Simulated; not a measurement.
**BN: density, localisation and related maps**

Input

```
crystal:
  lattice:
    - [2.5064381059, 0.0, 0.0]
    - [-1.253219053, 2.1706390727, 0.0]
    - [0.0, 0.0, 6.6168468515]
  atoms:
    - { symbol: B, position: [0.4081406863, 0.6666666667, 0.25] }
    - { symbol: B, position: [0.5918593137, 0.3333333333, 0.75] }
    - { symbol: "N", position: [0.2586167336, 0.6666666667, 0.75] }
    - { symbol: "N", position: [0.7413832664, 0.3333333333, 0.25] }
basis:
  ecutwfc: 420
kpoints:
  mp_grid: { grid: [12, 12, 4] }
hamiltonian:
  xc: pbe
  dispersion: d3bj
scf:
  occupations: { method: gaussian, width: 0.05 }
output:
  forces: true
  stress: true
  eigenvalues: true
  write_density: true
  write_potential: true
  elf: true
  volumetric_format: npy
```

Command:

```sh
dft run input.yaml --threads 2 --pin off --max-ram 5120MiB --backend cpu --events-out ev --progress --plain --runs-dir out
```

Below, planes, directions and counts refer to the conventional cell (a = 2.51 Å, b = 6.62 Å, c = 2.51 Å, α = 90.00°, β = 120.00°, γ = 90.00°).

Space group P2₁/m.

Level of theory: DFT PBE+D3(BJ), scalar-relativistic, plane waves, PAW.

The density is the valence pseudo-density of a PAW calculation; it isn't the true density close to the nuclei.

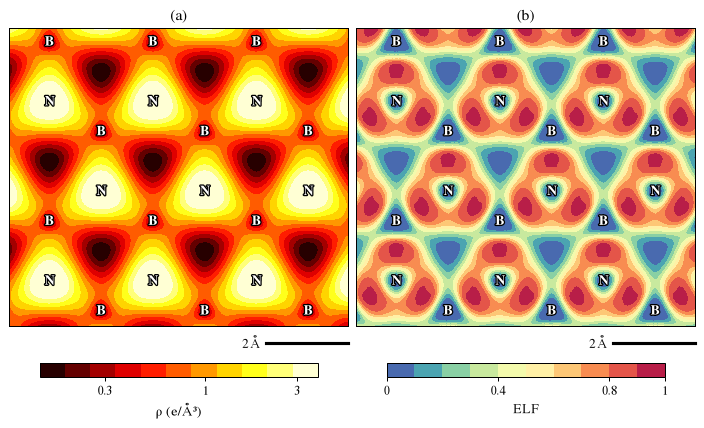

Figure 1. (a) valence electron density; (b) ELF on the (010) plane of the conventional cell.

What do the fields say about this system?

Answer. The plane passes through B and N nuclei. B–N (1.45 Å): ρ at the midpoint is about 1.8 e/Å³; the ELF peaks at about 0.95 between the atoms, as expected for a shared but strongly polarised pair. Between the atoms the lowest density in this plane is 0.14 e/Å³.

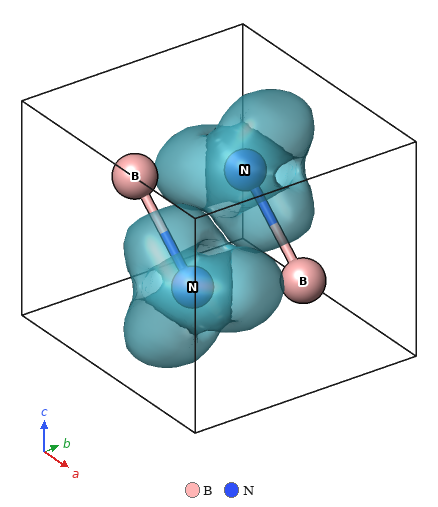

Figure 2. Isosurface of the electron localisation function at 0.75 (cyan), seen slightly off an axis. Core shells and regions of very low density are left out. Sticks mark near contacts.

Where are the electrons localised?

Answer. The surface consists of two regions on N in which the atom's valence shell and bonds are merged, counted in one cell of 4 atoms. Regions shared between cells count once.

Does the calculation give a band gap?

Answer. It is gapped, with a Kohn–Sham gap of 3.7 eV on the k-point mesh, an upper bound to the gap of this method.

The PBE+D3(BJ) single point behind this (4 atoms in its input) took 12 s on 2 threads of Intel Xeon at 2.5 GHz (Skylake/Cascade Lake), with a peak memory of 0.39 GiB. The host was shared with other jobs. The program was a development build.
